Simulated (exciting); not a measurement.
# Core excitons at the Cl K edge of RbCl, part 2 of 2

How far do the exchange and direct terms reshape the Cl K edge of RbCl?

exciting sodium; X-ray absorption, core-level Bethe-Salpeter equation, exchange and statically screened direct term, Tamm-Dancoff, all-electron LAPW+lo LDA.

So far. Step 3 (A richer basis for the empty states): Against the first ground state the total energy moves by -3 meV an atom and the gap by -0.04 eV.

## (4) Screening, kernels and BSE for Cl atom 2

The absorber has 8 Rb at 3.24 Å (cubic, site symmetry m-3m).

input.xml reads:

```
<input>
  <title>RbCl</title>
  <structure speciespath="." autormt="false" epslat="1.0e-5">
    <crystal>
      <basevect>7.0675757048 0.0000000000 0.0000000000</basevect>
      <basevect>0.0000000000 7.0675757048 0.0000000000</basevect>
      <basevect>0.0000000000 0.0000000000 7.0675757048</basevect>
    </crystal>
    <species speciesfile="Rb.xml" rmt="2.464">
      <atom coord="0.0000000000 0.0000000000 0.0000000000"/>
    </species>
    <species speciesfile="Cl.xml" rmt="2.300">
      <atom coord="0.5000000000 0.5000000000 0.5000000000"/>
    </species>
  </structure>
  <groundstate do="skip" xctype="LDA_PW" ngridk="4 4 4" rgkmax="7" gmaxvr="14" nempty="8" swidth="0.001" maxscl="100" epsengy="1e-5"/>
  <xs xstype="BSE" ngridk="4 4 4" ngridq="4 4 4" vkloff="0.097 0.273 0.493" rgkmax="7" nempty="29" gqmax="3" lmaxapwwf="5" lmaxemat="2" broad="0.01654" tevout="true">
    <energywindow intv="100.162 101.779" points="439"/>
    <screening screentype="full" nempty="48"/>
    <BSE xas="true" xasspecies="2" xasatom="1" xasedge="K" bsetype="singlet" nstlxas="1 25"/>
    <qpointset>
      <qpoint>0 0 0</qpoint>
    </qpointset>
    <plan>
      <doonly task="xsgeneigvec"/>
      <doonly task="writepmatxs"/>
      <doonly task="scrgeneigvec"/>
      <doonly task="scrwritepmat"/>
      <doonly task="screen"/>
      <doonly task="scrcoulint"/>
      <doonly task="exccoulint"/>
    </plan>
  </xs>
</input>
```

input.xml for the last start (plan only) reads:

```
  <plan>
    <doonly task="bse"/>
  </plan>
```

Run with:

```sh
$ OMP_NUM_THREADS=1 mpirun -n 2 exciting
$ OMP_NUM_THREADS=2 exciting
```

Numbers of over 12 decimals in the logs are rounded to 6 here.

The log of the run:

```text
| EXCITING SODIUM started for task xsgeneigvec ( 301)                          =
One-shot GS runs for BSE calculations
One-shot GS runs for k+qmt/2 grids
Info(xsgeneigvec): Generating eigenvectors for Q-point      1
Info(xsgeneigvec): Generation of eigenvectors finished
| EXCITING SODIUM started for task writepmatxs ( 320)                          =
Info(writepmatxs): Momentum matrix elements finished
| EXCITING SODIUM started for task scrgeneigvec ( 401)                         =
One-shot GS runs for BSE calculations
One-shot GS runs for k+qmt/2 grids
Info(xsgeneigvec): Generating eigenvectors for Q-point      1
Using screening GS parameters.
Info(xsgeneigvec): Generation of eigenvectors finished
| EXCITING SODIUM started for task scrwritepmat ( 420)                         =
Info(writepmatxs): Momentum matrix elements finished
Info(scrwritepmat): Momentum matrix elements for screening finished
| EXCITING SODIUM started for task screen ( 430)                               =
Info(screenlauncher): Calculating screening for unshifted q-grid.
Info(screenlauncher): Number of q points:      10
Info(screenlauncher): lowest (partially)  unoccupied state:      9
Info(screenlauncher): highest (partially) occupied state  :      8
Info(screenlauncher): number of occupied states considered:    8
Info(screenlauncher): number of unoccupied states considered:   49
Info(screenlauncher): Starting loop over q-points
Info(screenlauncher): Screening for unshifted q-grid finished
Info(screenlauncher): Screening finished
| EXCITING SODIUM started for task scrcoulint ( 440)                           =
Info(scrcoulintlauncher): Setting up screened Coulomb interaction matrix W.
Info(scrcoulintlauncher): Using momentum transfer vectors from list :   1 to  1
Info(scrcoulintlauncher): Calculating screened Coulomb interaction matrix W
Info(scrcoulintlauncher): Momentum transfer list index: iqmt=  1
Info(scrcoulintlauncher): Momentum transfer: vqmtl=   0.000   0.000   0.000
Info(scrcoulintlauncher): Calculating RR block of W
Info(scrcoulint): Inspecting occupations...
Info(setranges_modxs): Number of non-reduced k-points:       64
Info(setranges_modxs): Number of states considered:       38
Info(setranges_modxs): Number of (partially) occupied states:       10
Info(setranges_modxs): Highest (partially) occupied states:        8
Info(setranges_modxs): Number of (partially) unoccupied states:       30
Info(setranges_modxs): Lowest (partially) unoccupied states:        9
Info(scrcoulint): Selecting transitions...
Info(select_transitions): Inspecting transitions in the  band interval:
  lowest occupied state:   1
  highest occupied state:   2
  lowest unoccupied state:   9
  highest unoccupied state:  33
  Opening gap with a scissor of:      0.000/H      0.000/eV
Info(select_transitions): Number of participating transitions:    3200
Info(scrcoulint): Size of file SCCLI will be about     0.077486 GB
Info(scrcoulint): Using q-grid
Info(scrcoulint): Number of reduced q-points:     10
Info(scrcoulint): Number of non-reduced q-points:     64
Info(scrcoulint): Calculating W(G1,G2,qr) fourier coefficients
Info(scrcoulint): Calculating W matrix elements
Info(scrcoulintlauncher): Screened coulomb interaction finished for iqmt=   1
| EXCITING SODIUM started for task exccoulint ( 441)                           =
Info(exccoulintlauncher): Setting up exchange interaction matrix V.
Info(exccoulintlauncher): Using momentum transfer vectors from list :   1 to  1
Info(exccoulintlauncher):Calculating exchange interaction matrix V
Info(exccoulintlauncher): Momentum transfer list index: iqmt=  1
Info(exccoulintlauncher): Momentum transfer: vqmtl=   0.000   0.000   0.000
Info(exccoulintlauncher): Calculating RR block of V
Info(exccoulint): Inspecting occupations...
Info(setranges_modxs): Number of non-reduced k-points:       64
Info(setranges_modxs): Number of states considered:       38
Info(setranges_modxs): Number of (partially) occupied states:       10
Info(setranges_modxs): Highest (partially) occupied states:        8
Info(setranges_modxs): Number of (partially) unoccupied states:       30
Info(setranges_modxs): Lowest (partially) unoccupied states:        9
Info(exccoulint): Selecting transitions...
Info(select_transitions): Inspecting transitions in the  band interval:
  lowest occupied state:   1
  highest occupied state:   2
  lowest unoccupied state:   9
  highest unoccupied state:  33
  Opening gap with a scissor of:      0.000/H      0.000/eV
Info(select_transitions): Number of participating transitions:    3200
Info(exccoulint): Size of file EXCLI will be about     0.077486 GB
Info(exccoulint): Generating plane wave matrix elements for momentum transfer iqmt=   1
  Timing (in seconds)	   :     524.764
Info(exccoulint): Generating V matrix elements
Info(exccoulint): Zeroing Coulomb potential at G+qmt index:  1
Info(exccoulintlauncher): Exchange interaction finished for iqmt=   1
| EXCITING SODIUM started for task bse ( 445)                                  =
Info(bselauncher): Init time:    0.660497
Info(bselauncher): Setting up and diagonalizing BSE Hamiltonian.
Info(bselauncher): Using momentum transfer vectors from list :   1 to  1
Info(bselauncher): Distributing qmt-points over   1 processes.
Info(bselauncher): BSE type: singlet
Info(bselauncher): Momentum transfer list index: iqmt=  1
Info(bselauncher): Momentum transfer: vqmtl=   0.000   0.000   0.000
Info(bse): Inspecting occupations...
Info(setranges_modxs): Number of non-reduced k-points:       64
Info(setranges_modxs): Number of states considered:       38
Info(setranges_modxs): Number of (partially) occupied states:       10
Info(setranges_modxs): Highest (partially) occupied states:        8
Info(setranges_modxs): Number of (partially) unoccupied states:       30
Info(setranges_modxs): Lowest (partially) unoccupied states:        9
Info(select_transitions): Inspecting transitions in the  band interval:
  lowest occupied state:   1
  highest occupied state:   2
  lowest unoccupied state:   9
  highest unoccupied state:  33
  Opening gap with a scissor of:      0.000/H      0.000/eV
Info(select_transitions): Number of participating transitions:    3200
Info(bse): Selecting transitions...
Info(bse):bsegap (eV):  2738.115317
Info(bse): Assembling BSE matrix
  RR/RA blocks of global BSE-Hamiltonian:
  Size of the Hamiltonian:    3200
  Number of k-points:      64
  Distributing matrix to   1 processes
  Local matrix shape   3200 x  3200
Info(bse): max local RAM needed for BSE matrices ~     0.152588 GB
Info(setup_bse_block): Setting up RR part of hamiltonian
Info(setup_bse_block): Singlet spin state
Info(bse): Diagonalizing RR Hamiltonian (TDA)
Info(bse): Invoking Lapack routine ZHEEVR
      3200 eigen solutions found in the interval:
         i1=       1 i2=    3200
Info(bse): Writing excition energies and oscillator strengths to text file.
Info(makespectrum_dist): Making spectrum using formula for coupling with time reversed AR basis.
Info(makespectrum_dist): Using formalism for vanishing momentum transfer.
Info(writederived): Writing quantities derived from the macroscopic dielectric function.
Info(bselauncher): Spectrum finished for iqmt=  1
Info(bselauncher): All done for BSE type singlet
```

Wall time 14 min (2 MPI ranks of Arm Neoverse V2, shared host).

Wall time by task: xsgeneigvec 3.2 s, writepmatxs 6 s, scrgeneigvec 2.1 s, scrwritepmat 1.7 s, screen 50 s, scrcoulint 3.2 min, exccoulint 8.8 min, bse 31 s.

The Cl K spectrum of Cl atom 2 (energy from the Kohn–Sham onset, core level to the lowest empty state found on the meshes used, 2737.54 eV; the ground-state mesh sets it, and the shifted mesh has its lowest transition 0.58 eV above it; Im ε scaled to the maximum of the singlet run; cut below the end of the band set):

| E (eV) | Im ε |
| --- | --- |
| -4.0 | 0.02 |
| -3.0 | 0.03 |
| -2.0 | 0.06 |
| -1.0 | 0.18 |
| 0.0 | 0.88 |
| 1.0 | 0.71 |
| 2.0 | 0.63 |
| 3.0 | 0.54 |
| 4.0 | 0.30 |
| 5.0 | 0.16 |
| 6.0 | 0.12 |
| 7.0 | 0.11 |
| 8.0 | 0.22 |
| 9.0 | 0.14 |
| 10.0 | 0.15 |
| 11.0 | 0.18 |
| 12.0 | 0.21 |
| 13.0 | 0.23 |
| 14.0 | 0.23 |
| 15.0 | 0.17 |
| 16.0 | 0.23 |
| 17.0 | 0.23 |
| 18.0 | 0.16 |
| 19.0 | 0.16 |
| 20.0 | 0.11 |

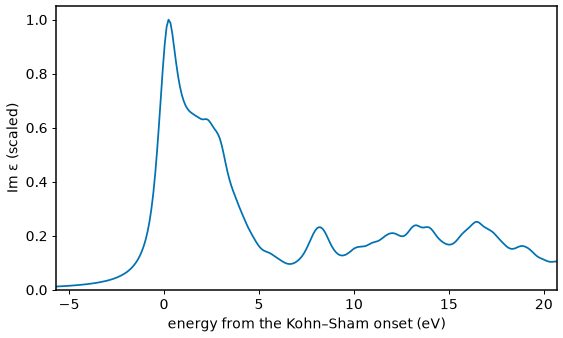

The Cl K edge of Cl atom 2.

Maxima (height): 0.2 eV (1.00), 8.2 eV (0.23), 13.3 eV (0.24) and 16.5 eV (0.25).

The Hamiltonian has 3200 rows. The lowest groups of eigenvalues and the brightest ones, on the scale above (the program counts from the shifted mesh's onset, 0.58 eV higher). Core spinors bring spin-forbidden partners, so dark means forbidden by spin or by symmetry, and the shifted mesh splits states that symmetry would keep together:

| energy (eV) | states within 10 meV | relative strength |
| --- | --- | --- |
| -1.047 | 2 | 0.0031 |
| -0.501 | 2 | 0.015 |
| -0.355 | 2 | 0.021 |
| -0.228 | 2 | 0.45 |
| -0.209 | 2 | 0.071 |
| -0.167 | 2 | 0.0034 |
| -0.057 | 4 | 0.54 |
| 0.104 | 2 | 0.64 |
| 0.168 | 2 | 1.00 |
| 0.214 | 2 | 0.38 |
| 0.311 | 4 | 0.70 |
| 2.301 | 4 | 0.32 |

## (5) Independent particles

input.xml, as its differences from that of step 4:

```diff
@@ -19,3 +19,3 @@
     <screening screentype="full" nempty="48"/>
-    <BSE xas="true" xasspecies="2" xasatom="1" xasedge="K" bsetype="singlet" nstlxas="1 25"/>
+    <BSE xas="true" xasspecies="2" xasatom="1" xasedge="K" bsetype="IP" nstlxas="1 25"/>
     <qpointset>
@@ -24,9 +24,3 @@
     <plan>
-      <doonly task="xsgeneigvec"/>
-      <doonly task="writepmatxs"/>
-      <doonly task="scrgeneigvec"/>
-      <doonly task="scrwritepmat"/>
-      <doonly task="screen"/>
-      <doonly task="scrcoulint"/>
-      <doonly task="exccoulint"/>
+      <doonly task="bse"/>
     </plan>
```

Run with:

```sh
$ OMP_NUM_THREADS=2 exciting
```

The log of the run:

```text
| EXCITING SODIUM started for task bse ( 445)                                  =
Info(bselauncher): Init time:    0.669554
Info(bselauncher): Setting up and diagonalizing BSE Hamiltonian.
Info(bselauncher): Using momentum transfer vectors from list :   1 to  1
Info(bselauncher): Distributing qmt-points over   1 processes.
Info(bselauncher): BSE type: IP
Info(bselauncher): Momentum transfer list index: iqmt=  1
Info(bselauncher): Momentum transfer: vqmtl=   0.000   0.000   0.000
Info(bse): Inspecting occupations...
Info(setranges_modxs): Number of non-reduced k-points:       64
[...]
highest unoccupied state:  33
  Opening gap with a scissor of:      0.000/H      0.000/eV
Info(select_transitions): Number of participating transitions:    3200
Info(bse): Selecting transitions...
Info(bse):bsegap (eV):  2738.115317
Info(bse): IP requested, nothing much to do
Info(bse): Writing excition energies and oscillator strengths to text file.
Info(makespectrum_dist): Making spectrum using formula for coupling with time reversed AR basis.
Info(makespectrum_dist): Using formalism for vanishing momentum transfer.
Info(writederived): Writing quantities derived from the macroscopic dielectric function.
Info(bselauncher): Spectrum finished for iqmt=  1
Info(bselauncher): All done for BSE type IP
```

Elapsed: 1.5 s, on 2 threads.

Maxima (height): 5.1 eV (0.66), 9.7 eV (0.26), 15.1 eV (0.27), 18.3 eV (0.34) and 20.1 eV (0.31); 2 lower ones aren't listed. Against the singlet run the r.m.s. difference is 84 %. Moving the earlier curve by +3.9 eV leaves 43 %. The highest maximum lies at 5.1 eV (0.66), against 0.2 eV (1.00).

## (6) Exchange alone

input.xml, as its differences from that of step 5:

```diff
@@ -19,3 +19,3 @@
     <screening screentype="full" nempty="48"/>
-    <BSE xas="true" xasspecies="2" xasatom="1" xasedge="K" bsetype="IP" nstlxas="1 25"/>
+    <BSE xas="true" xasspecies="2" xasatom="1" xasedge="K" bsetype="RPA" nstlxas="1 25"/>
     <qpointset>
```

Run with:

```sh
$ OMP_NUM_THREADS=2 exciting
```

The log of the run:

```text
| EXCITING SODIUM started for task bse ( 445)                                  =
Info(bselauncher): Init time:    0.668664
Info(bselauncher): Setting up and diagonalizing BSE Hamiltonian.
Info(bselauncher): Using momentum transfer vectors from list :   1 to  1
Info(bselauncher): Distributing qmt-points over   1 processes.
Info(bselauncher): BSE type: RPA
Info(bselauncher): Momentum transfer list index: iqmt=  1
Info(bselauncher): Momentum transfer: vqmtl=   0.000   0.000   0.000
Info(bse): Inspecting occupations...
Info(setranges_modxs): Number of non-reduced k-points:       64
[...]
Info(setup_bse_block): Setting up RR part of hamiltonian
Info(setup_bse_block): Using RPA approximation
Info(bse): Diagonalizing RR Hamiltonian (TDA)
Info(bse): Invoking Lapack routine ZHEEVR
      3200 eigen solutions found in the interval:
         i1=       1 i2=    3200
Info(bse): Writing excition energies and oscillator strengths to text file.
Info(makespectrum_dist): Making spectrum using formula for coupling with time reversed AR basis.
Info(makespectrum_dist): Using formalism for vanishing momentum transfer.
Info(writederived): Writing quantities derived from the macroscopic dielectric function.
Info(bselauncher): Spectrum finished for iqmt=  1
Info(bselauncher): All done for BSE type RPA
```

Wall time 33 s (2 threads).

Maxima (height): 5.1 eV (0.66), 9.7 eV (0.26), 15.1 eV (0.27), 18.4 eV (0.34) and 20.1 eV (0.31); 2 lower ones aren't listed. The spectrum is that of the independent-particle run within 1 %.

## (7) From independent particles to the full kernel

| level | curve passes 0.15 (eV) | highest maximum (eV) | its height |
| --- | --- | --- | --- |
| IP | 1.5 | 5.1 | 0.66 |
| RPA | 1.5 | 5.1 | 0.66 |
| singlet | -1.1 | 0.2 | 1.00 |

| E (eV) | IP | RPA | singlet |
| --- | --- | --- | --- |
| -4.0 | 0.01 | 0.01 | 0.02 |
| -3.0 | 0.01 | 0.01 | 0.03 |
| -2.0 | 0.01 | 0.01 | 0.06 |
| -1.0 | 0.02 | 0.02 | 0.18 |
| 0.0 | 0.03 | 0.03 | 0.88 |
| 1.0 | 0.09 | 0.09 | 0.71 |
| 2.0 | 0.23 | 0.23 | 0.63 |
| 3.0 | 0.29 | 0.29 | 0.54 |
| 4.0 | 0.38 | 0.38 | 0.30 |
| 5.0 | 0.64 | 0.64 | 0.16 |
| 6.0 | 0.49 | 0.49 | 0.12 |
| 7.0 | 0.26 | 0.26 | 0.11 |
| 8.0 | 0.14 | 0.14 | 0.22 |
| 9.0 | 0.18 | 0.18 | 0.14 |
| 10.0 | 0.23 | 0.23 | 0.15 |
| 11.0 | 0.18 | 0.18 | 0.18 |
| 12.0 | 0.18 | 0.18 | 0.21 |
| 13.0 | 0.20 | 0.20 | 0.23 |
| 14.0 | 0.21 | 0.21 | 0.23 |
| 15.0 | 0.27 | 0.27 | 0.17 |
| 16.0 | 0.21 | 0.21 | 0.23 |
| 17.0 | 0.25 | 0.25 | 0.23 |
| 18.0 | 0.33 | 0.33 | 0.16 |
| 19.0 | 0.30 | 0.30 | 0.16 |
| 20.0 | 0.31 | 0.31 | 0.11 |

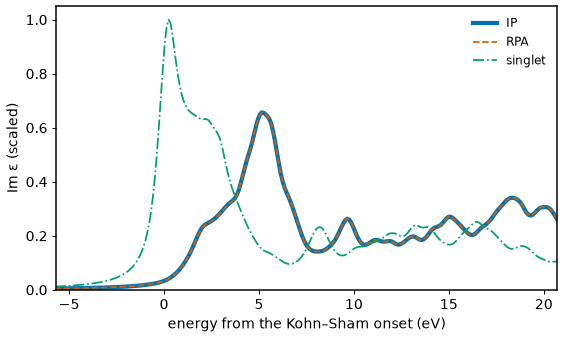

The spectrum at each level.

## (8) What came out

- absorber and edge: Cl K, atom 2
- surroundings: 8 Rb at 3.24 Å (cubic, site symmetry m-3m)
- first bright state: -0.23 eV from the Kohn–Sham onset, on this mesh
- highest maximum: 0.2 eV
- cost of the BSE run: 14 min on 2 MPI ranks of Arm Neoverse V2, shared host; the last task ran on as many threads

What this shows: Is a core exciton bound? Undecided on this mesh: the first bright state (over 5 % of the brightest) lies at -0.23 eV from the Kohn–Sham onset and at -0.81 eV from the lowest bare transition of its own mesh; weaker or dark states reach down to -1.05 eV. Exchange alone changes the independent-particle spectrum by 0.1 % r.m.s. Binding energies aren't converged on 64 k points, and fine structure above the first lines is partly noise of the mesh. The kernel cutoff is low for a compact core orbital, so the effect of exchange is a lower bound. The zero comes from the unshifted 4×4×4 ground-state mesh; it is exact only where the band minimum lies on that mesh. The Kohn–Sham onset, 2738 eV, is no photon energy: the scale needs a rigid shift. No quasiparticle correction widens the gap or stretches the bands. Vibrations and energy-dependent lifetimes are left out. The structure is a published determination, not relaxed.

[Banner, clock and machine lines of the logs are left out without a mark of their own.]

[Logs are printed without paths, hosts, clocks, repeated set-up lines and the standing remarks that a program may print on its own settings, such as how far it seeks lower states.]

[Hosts, paths, dates, database ids (printed as entryN), source tags and the programs' standing remarks are cut or masked in the printed files.]
